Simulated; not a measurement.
## Geometry relaxation of W (part 1 of 3)

System: W (slab, 23 atoms in the cell).
Method: DFT PBEsol, scalar-relativistic, plane waves, PAW, no spin polarisation.

The structure derives from an entry of the Crystallography Open Database. The input holds or restrains some coordinates. Forces given for the steps count only the free coordinates. It belongs to a series of runs on one base structure; here: W vacancy, atoms relaxed.

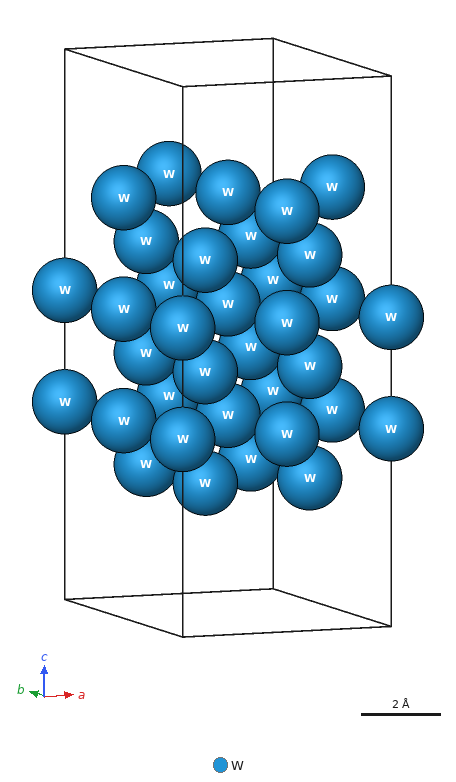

*The input geometry (spheres-only view of the cell of the calculation, with the vacuum cut short, seen slightly off an axis). An atom can appear more than once, as a periodic image.*

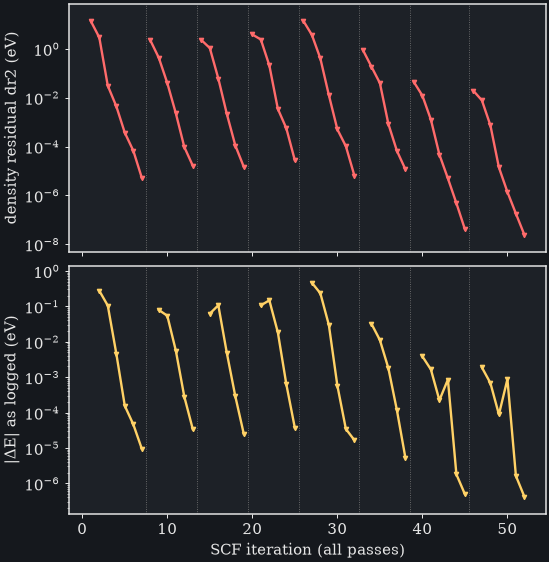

*Convergence of the self-consistent field: density residual dr2 and size of the energy change against the SCF iteration. The dotted lines part the SCF passes of the relaxation: geometry steps, rejected trials and re-solves on a re-selected basis.*

The 8 passes take 6 to 7 iterations each, 52 in all.

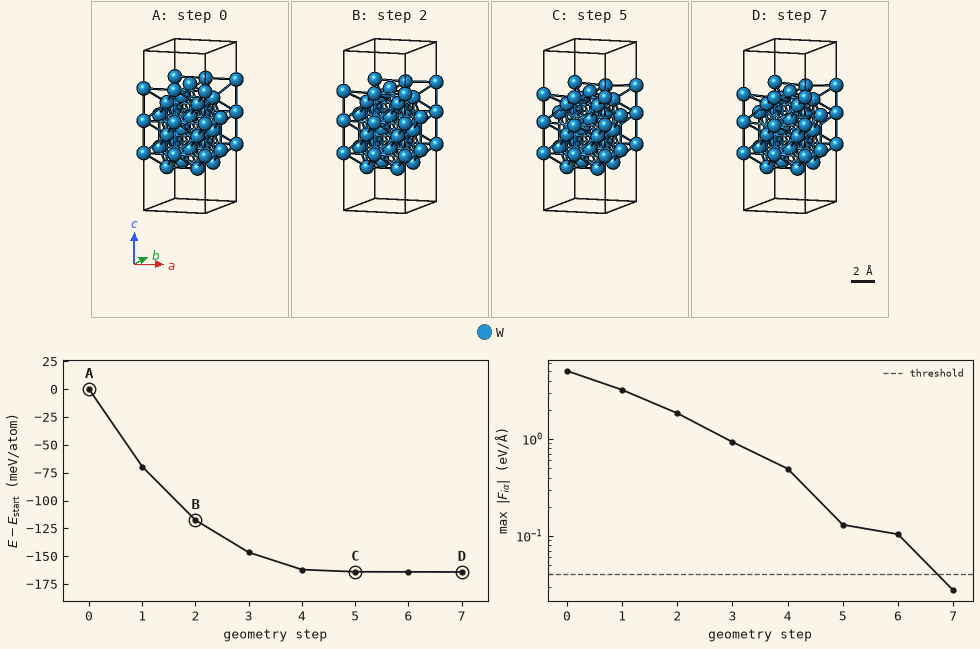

*Frames of the restrained relaxation (ball-and-stick view of the cell of the calculation, with the vacuum cut short (origin shifted), seen slightly off an axis) above the curves, on which the letters mark them (the first geometry is step 0 here and step 1 in the log).*

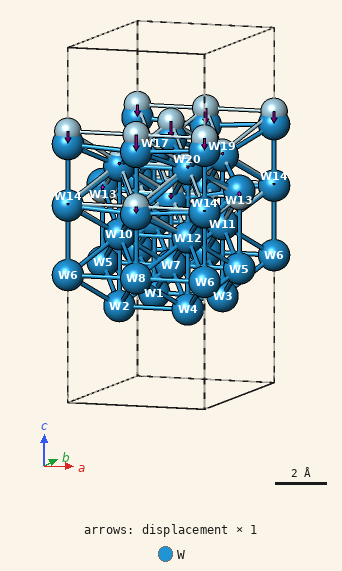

*Start (faint) and end (solid) with the displacements as pink arrows, at true length (ball-and-stick view of the cell of the calculation, with the vacuum cut short (origin shifted), seen slightly off an axis).*

The largest move is that of W22, 0.69 Å. The cell doesn't change. Distances before and after: W15–W22 2.871 → 2.440 Å, W14–W21 2.871 → 2.456 Å, W16–W23 2.871 → 2.484 Å, W8–W16 2.871 → 2.570 Å. Among the angles that change: W17–W22–W20 120.0° → 141.0°, W15–W22–W17 60.0° → 70.5°, W17–W22–W18 90.0° → 100.1°. Over 7 geometry steps the energy falls by 164 meV per atom. The largest force component goes from 5 to 0.028 eV/Å. (Atoms are counted from 1 in the order of the input.)

These pictures come from the run below.

## The input
```yaml
crystal:
  lattice:
    - [5.74170706, 0.0, 0.0]
    - [0.0, 8.12, 0.0]
    - [0.0, 0.0, 24.1771337544]
  atoms:
    - { symbol: W, position: [0.25, 0.25, 0.3515718648] }
    - { symbol: W, position: [0.25, 0.75, 0.3515718648] }
    - { symbol: W, position: [0.75, 0.25, 0.3515718648] }
    - { symbol: W, position: [0.75, 0.75, 0.3515718648] }
    - { symbol: W, position: [0.0, 0.0, 0.4109431168] }
    - { symbol: W, position: [0.0, 0.5, 0.4109431168] }
    - { symbol: W, position: [0.5, 0.0, 0.4109431168] }
    - { symbol: W, position: [0.5, 0.5, 0.4109431168] }
    - { symbol: W, position: [0.25, 0.25, 0.4703143688] }
    - { symbol: W, position: [0.25, 0.75, 0.4703143688] }
    - { symbol: W, position: [0.75, 0.25, 0.4703143688] }
    - { symbol: W, position: [0.75, 0.75, 0.4703143688] }
    - { symbol: W, position: [0.0, 0.0, 0.5296856312] }
    - { symbol: W, position: [0.0, 0.5, 0.5296856312] }
    - { symbol: W, position: [0.5, 0.0, 0.5296856312] }
    - { symbol: W, position: [0.5, 0.5, 0.5296856312] }
    - { symbol: W, position: [0.25, 0.25, 0.5890568832] }
    - { symbol: W, position: [0.25, 0.75, 0.5890568832] }
    - { symbol: W, position: [0.75, 0.25, 0.5890568832] }
    - { symbol: W, position: [0.75, 0.75, 0.5890568832] }
    - { symbol: W, position: [0.0, 0.5, 0.6484281352] }
    - { symbol: W, position: [0.5, 0.0, 0.6484281352] }
    - { symbol: W, position: [0.5, 0.5, 0.6484281352] }
basis:
  ecutwfc: 420.0
  fft_grid_basis: typed
kpoints:
  mp_grid: { grid: [5, 3, 1] }
hamiltonian:
  xc: pbesol
  pseudopotentials: { kind: paw }
scf:
  occupations: { method: gaussian, width: 0.1 }
output:
  forces: true
  eigenvalues: true
efield:
  axis: 3
  dipole_correction: true
  ramp_width: 0.04
relax:
  adjacent_minimum: "off"
  f_tol: 0.04
  max_steps: 40
  constraints: [{ sites: [0, 1, 2, 3, 4, 5, 6, 7, 8, 9, 10, 11] }]
```

Launch command:
```bash
dft run input.yaml --threads 4 --pin off --max-ram 8847MiB --backend cpu --events-out ev --progress --plain --runs-dir out
```

## Output
```
Engine: dft, x86_64-unknown-linux-gnu
Pseudopotentials: kind: paw
Pseudopotential: W, paw, valence charge 14, recommended cutoff 420 eV (normal), W.paw
Functional definition: PBEsol
  exchange = pbesol_x
  correlation = pbesol_c
Crystal: 23 atoms, lattice volume = 1127.202 Å³
Basis set: ecut = 420 eV, 22093 PW (Γ), exchange–correlation on 80×120×324 points (8 copies of the dense FFT grid, shifted against one another)
Bands: 194, of which v1, the nominal top of the filled ones, is band 161 counted from 1 (160 counted from 0)
Symmetry: 4 space group operations
Space group: Pmm2 (ITA 25), of the structure as read, at distance tolerance 1.0e-4 Å
k-points: 6 of 15
Non-local potential: W, projectors of the file, l = 0: 3, l = 1: 2, l = 2: 2, l = 3: 1
PAW form: soft (Blöchl's): semilocal exchange-correlation on the pseudo side does not see the compensation charge
PAW frozen core: W, regenerated for the run's functional, and the local potential with it (the file was generated under x = pbe(κ = 0.804, μ = 0.2195149727645171), c = pbe(β = 0.06672455060314922))
PAW one-centre angular grid: W, 590 points (default); XC on 64 Gauss nodes
Initial density: superposition of atomic densities (neutral atoms: chi_scale 0, normalization atom), corrected by the library's trained network
Initial wavefunctions: pseudopotential atomic-orbital guess
Functional: x = pbesol(κ = 0.804, μ = 0.12345679012345678), c = pbesol(β = 0.046)
SCF iter   1: F=—  HF=-235866.919067 eV  |F-HF|=—  |Δ(HF+E_count)|=         —  Δρ=1.00e-2  dr2=1.37e1  ethr=1.77e-3  p=0.063 e·Å  D=1.01e-2 V/Å  ΔV_dip=-0.24 eV  dr2_dipole=8.97e-1  V_vac-E_F(+/−)=4.35/4.60 eV  ⟨swp⟩=10.7  Hψ=5837  notcnv=0
efield: sawtooth ramp at fractional position 0.9800 (placed from the atoms, in the widest stretch of the axis that holds none; the zero of the levels goes with the place), width 0.0400; the density the first Hamiltonian is built on has a dipole p = 0.063 e·Å; the dipole correction subtracts the counter field D = 1.01e-2 V/Å, which shifts the + side's vacuum level by -0.24 eV against the − side's; the planar-averaged density in the ramp window peaks in size at 1.6e-5 e/Å³
preconditioner: auto → LDOS  [metal: Δε(μ)=0.024 eV  Ē_g=3.704 eV  σ=0.100 eV  W_gap=0.13  n_scr=196 (ndim 8)  ℏωp=13.0 eV  f_vac=0.562  D(μ)=25.74/eV (n_scr^D=156)  β→1.0]
SCF iter   2: F=—  HF=-235866.642766 eV  |F-HF|=—  |Δ(HF+E_count)|=   2.76e-1  Δρ=5.76e-3  dr2=2.92e0  ethr=1.77e-3  p=0.054 e·Å  D=8.69e-3 V/Å  ΔV_dip=-0.21 eV  dr2_dipole=6.65e-2  V_vac-E_F(+/−)=3.97/4.18 eV  ⟨swp⟩=2.0  Hψ=1402  notcnv=0  defer=96
SCF iter   3: F=—  HF=-235866.538140 eV  |F-HF|=—  |Δ(HF+E_count)|=   1.05e-1  Δρ=9.23e-4  dr2=3.07e-2  ethr=9.08e-4  p=0.048 e·Å  D=7.76e-3 V/Å  ΔV_dip=-0.19 eV  dr2_dipole=1.03e-3  V_vac-E_F(+/−)=4.09/4.28 eV  ⟨swp⟩=2.0  Hψ=1258  notcnv=0  defer=112
SCF iter   4: F=—  HF=-235866.542792 eV  |F-HF|=—  |Δ(HF+E_count)|=   4.65e-3  Δρ=3.09e-4  dr2=4.46e-3  ethr=9.52e-6  p=0.053 e·Å  D=8.49e-3 V/Å  ΔV_dip=-0.21 eV  dr2_dipole=2.15e-4  V_vac-E_F(+/−)=4.06/4.26 eV  ⟨swp⟩=2.2  Hψ=1644  notcnv=0  defer=94
SCF iter   5: F=—  HF=-235866.542947 eV  |F-HF|=—  |Δ(HF+E_count)|=   1.55e-4  Δρ=1.23e-4  dr2=3.68e-4  ethr=1.39e-6  p=0.052 e·Å  D=8.27e-3 V/Å  ΔV_dip=-0.20 eV  dr2_dipole=3.17e-6  V_vac-E_F(+/−)=4.05/4.25 eV  ⟨swp⟩=2.0  Hψ=1384  notcnv=0  defer=94
SCF iter   6: F=—  HF=-235866.542994 eV  |F-HF|=—  |Δ(HF+E_count)|=   4.65e-5  Δρ=4.63e-5  dr2=6.77e-5  ethr=1.14e-7  p=0.052 e·Å  D=8.40e-3 V/Å  ΔV_dip=-0.20 eV  dr2_dipole=1.25e-6  V_vac-E_F(+/−)=4.05/4.25 eV  ⟨swp⟩=2.0  Hψ=1468  notcnv=0  defer=94
SCF iter   7: F=-235866.543002 eV  HF=-235866.543003 eV  |F-HF|=1.46e-6  |Δ(HF+E_count)|=   9.51e-6  Δρ=1.45e-5  dr2=5.25e-6  ethr=1.24e-8  p=0.052 e·Å  D=8.38e-3 V/Å  ΔV_dip=-0.20 eV  dr2_dipole=1.00e-8  V_vac-E_F(+/−)=4.05/4.25 eV  ⟨swp⟩=16.0  Hψ=5622  notcnv=0
SCF 1 converged in 7 iterations: F = -235866.543002 eV  dr2 = 5.25e-6
  greatest PAW one-centre occupation: 1.000 electrons in one spin orbital (limit 2), on the W atom at site 19 (counted from 0), in its partial waves of l = 0
relax step   1: F+E_penalty+E_count = -235866.54300185 eV  Δ(F+E_penalty+E_count) = +0.000e0 eV  max|allowed force component| = 5.029e0 eV/Å  Δτ_max = 0.0000 Å  (7 SCF iters, dr2 threshold 4.00e-5 eV, accepted)
Initial density: handed on by an earlier stage of this run
Initial wavefunctions: those handed on with the density
iter 1 solved again at ethr=4.92e-4 eV; its pass at ethr=3.10e-3 eV (dr2=1.58e0 eV) is discarded
SCF iter   1: F=—  HF=-235868.281773 eV  |F-HF|=—  |Δ(HF+E_count)|=         —  Δρ=7.17e-3  dr2=2.24e0  ethr=4.92e-4  p=0.052 e·Å  D=8.38e-3 V/Å  ΔV_dip=-0.20 eV  dr2_dipole=3.66e-1  V_vac-E_F(+/−)=4.05/4.25 eV  ⟨swp⟩=1.2  Hψ=3615  notcnv=0  defer=115
efield: sawtooth ramp at fractional position 0.9800 (handed on by an earlier solve), width 0.0400; the density the first Hamiltonian is built on has a dipole p = 0.052 e·Å; the dipole correction subtracts the counter field D = 8.38e-3 V/Å, which shifts the + side's vacuum level by -0.20 eV against the − side's; the planar-averaged density in the ramp window peaks in size at 1.5e-6 e/Å³
eigensolver tolerance schedule calibrated: the retry pair's looser diagonalisation under-reported the residual by θ = 0.29 (0.36/decade); ethr = c·dr2/N_el runs at the constant in force after the calibration composes with the one it found (an armed cap, an earlier calibration), c = 7.5e-3
preconditioner: auto → LDOS  [metal: Δε(μ)=0.020 eV  Ē_g=3.748 eV  σ=0.100 eV  W_gap=0.11  n_scr=196 (ndim 8)  ℏωp=13.0 eV  f_vac=0.567  D(μ)=30.77/eV (n_scr^D=200)  β→1.0]
SCF iter   2: F=—  HF=-235868.202739 eV  |F-HF|=—  |Δ(HF+E_count)|=   7.90e-2  Δρ=3.23e-3  dr2=4.29e-1  ethr=5.21e-5  p=0.055 e·Å  D=8.75e-3 V/Å  ΔV_dip=-0.21 eV  dr2_dipole=1.14e-3  V_vac-E_F(+/−)=4.04/4.25 eV  ⟨swp⟩=3.0  Hψ=2512  notcnv=0  defer=115
SCF iter   3: F=—  HF=-235868.148491 eV  |F-HF|=—  |Δ(HF+E_count)|=   5.42e-2  Δρ=1.04e-3  dr2=3.95e-2  ethr=9.99e-6  p=0.026 e·Å  D=4.25e-3 V/Å  ΔV_dip=-0.10 eV  dr2_dipole=3.90e-4  V_vac-E_F(+/−)=4.15/4.25 eV  ⟨swp⟩=3.2  Hψ=2594  notcnv=0  defer=117
SCF iter   4: F=—  HF=-235868.142844 eV  |F-HF|=—  |Δ(HF+E_count)|=   5.65e-3  Δρ=2.13e-4  dr2=2.31e-3  ethr=9.22e-7  p=0.026 e·Å  D=4.12e-3 V/Å  ΔV_dip=-0.10 eV  dr2_dipole=7.21e-4  V_vac-E_F(+/−)=4.15/4.25 eV  ⟨swp⟩=3.0  Hψ=2434  notcnv=0  defer=117
SCF iter   5: F=—  HF=-235868.143123 eV  |F-HF|=—  |Δ(HF+E_count)|=   2.80e-4  Δρ=6.18e-5  dr2=9.53e-5  ethr=5.38e-8  p=0.021 e·Å  D=3.40e-3 V/Å  ΔV_dip=-0.08 eV  dr2_dipole=1.41e-7  V_vac-E_F(+/−)=4.17/4.25 eV  ⟨swp⟩=3.0  Hψ=2163  notcnv=0  defer=117
SCF iter   6: F=-235868.143151 eV  HF=-235868.143157 eV  |F-HF|=6.09e-6  |Δ(HF+E_count)|=   3.37e-5  Δρ=2.30e-5  dr2=1.63e-5  ethr=2.22e-9  p=0.019 e·Å  D=3.08e-3 V/Å  ΔV_dip=-0.07 eV  dr2_dipole=1.25e-7  V_vac-E_F(+/−)=4.18/4.25 eV  ⟨swp⟩=15.5  Hψ=5750  notcnv=0
SCF 2 converged in 6 iterations: F = -235868.143151 eV  dr2 = 1.63e-5
[... from here on the iterations of each SCF are left out, up to the last one ...]
relax step   2: F+E_penalty+E_count = -235868.14315099 eV  Δ(F+E_penalty+E_count) = -1.600e0 eV  max|allowed force component| = 3.203e0 eV/Å  Δτ_max = 0.1950 Å  (6 SCF iters, dr2 threshold 1.00e-4 eV, accepted)
efield: sawtooth ramp at fractional position 0.9800 (handed on by an earlier solve), width 0.0400; the density the first Hamiltonian is built on has a dipole p = 0.019 e·Å; the dipole correction subtracts the counter field D = 3.08e-3 V/Å, which shifts the + side's vacuum level by -0.07 eV against the − side's; the planar-averaged density in the ramp window peaks in size at 3.0e-7 e/Å³
eigensolver tolerance schedule calibrated: the retry pair's looser diagonalisation under-reported the residual by θ = 0.18 (0.25/decade); ethr = c·dr2/N_el runs at the constant in force after the calibration composes with the one it found (an armed cap, an earlier calibration), c = 1.6e-2
preconditioner: auto → LDOS  [metal: Δε(μ)=0.015 eV  Ē_g=3.852 eV  σ=0.100 eV  W_gap=0.08  n_scr=196 (ndim 8)  ℏωp=13.0 eV  f_vac=0.572  D(μ)=26.63/eV (n_scr^D=172)  β→1.0]
SCF 3 converged in 6 iterations: F = -235869.248760 eV  dr2 = 1.46e-5
relax step   3: F+E_penalty+E_count = -235869.24876038 eV  Δ(F+E_penalty+E_count) = -1.106e0 eV  max|allowed force component| = 1.839e0 eV/Å  Δτ_max = 0.1968 Å  (6 SCF iters, dr2 threshold 1.00e-4 eV, accepted)
efield: sawtooth ramp at fractional position 0.9800 (handed on by an earlier solve), width 0.0400; the density the first Hamiltonian is built on has a dipole p = -0.013 e·Å; the dipole correction subtracts the counter field D = -2.06e-3 V/Å, which shifts the + side's vacuum level by +0.05 eV against the − side's; the planar-averaged density in the ramp window peaks in size at 2.4e-6 e/Å³
preconditioner: auto → LDOS  [metal: Δε(μ)=0.022 eV  Ē_g=3.947 eV  σ=0.100 eV  W_gap=0.12  n_scr=196 (ndim 8)  ℏωp=13.0 eV  f_vac=0.578  D(μ)=26.03/eV (n_scr^D=156)  β→1.0]
SCF 4 converged in 6 iterations: F = -235869.914065 eV  dr2 = 2.72e-5
relax step   4: F+E_penalty+E_count = -235869.91406515 eV  Δ(F+E_penalty+E_count) = -6.653e-1 eV  max|allowed force component| = 9.290e-1 eV/Å  Δτ_max = 0.1948 Å  (6 SCF iters, dr2 threshold 1.00e-4 eV, accepted)
efield: sawtooth ramp at fractional position 0.9800 (handed on by an earlier solve), width 0.0400; the density the first Hamiltonian is built on has a dipole p = -0.016 e·Å; the dipole correction subtracts the counter field D = -2.62e-3 V/Å, which shifts the + side's vacuum level by +0.06 eV against the − side's; the planar-averaged density in the ramp window peaks in size at 1.1e-6 e/Å³
preconditioner: auto → LDOS  [metal: Δε(μ)=0.009 eV  Ē_g=4.079 eV  σ=0.100 eV  W_gap=0.05  n_scr=196 (ndim 8)  ℏωp=13.0 eV  f_vac=0.585  D(μ)=25.71/eV (n_scr^D=156)  β→1.0]
SCF 5 converged in 7 iterations: F = -235870.270157 eV  dr2 = 6.49e-6
relax step   5: F+E_penalty+E_count = -235870.27015666 eV  Δ(F+E_penalty+E_count) = -3.561e-1 eV  max|allowed force component| = 4.929e-1 eV/Å  Δτ_max = 0.1950 Å  (7 SCF iters, dr2 threshold 1.00e-4 eV, accepted)
efield: sawtooth ramp at fractional position 0.9800 (handed on by an earlier solve), width 0.0400; the density the first Hamiltonian is built on has a dipole p = 0.001 e·Å; the dipole correction subtracts the counter field D = 1.93e-4 V/Å, which shifts the + side's vacuum level by -0.00 eV against the − side's; the planar-averaged density in the ramp window peaks in size at 7.5e-7 e/Å³
preconditioner: auto → LDOS  [metal: Δε(μ)=0.022 eV  Ē_g=4.034 eV  σ=0.100 eV  W_gap=0.12  n_scr=196 (ndim 8)  ℏωp=13.0 eV  f_vac=0.583  D(μ)=24.26/eV (n_scr^D=148)  β→1.0]
SCF 6 converged in 6 iterations: F = -235870.315196 eV  dr2 = 1.17e-5
```

Timing: the PBEsol relaxation behind this (23 atoms in its input) needed 2.1 min (wall time) on 4 threads of AMD EPYC 9R45 (Zen 5), with a peak memory of 4.2 GiB. The host was shared, and the program was a development build.
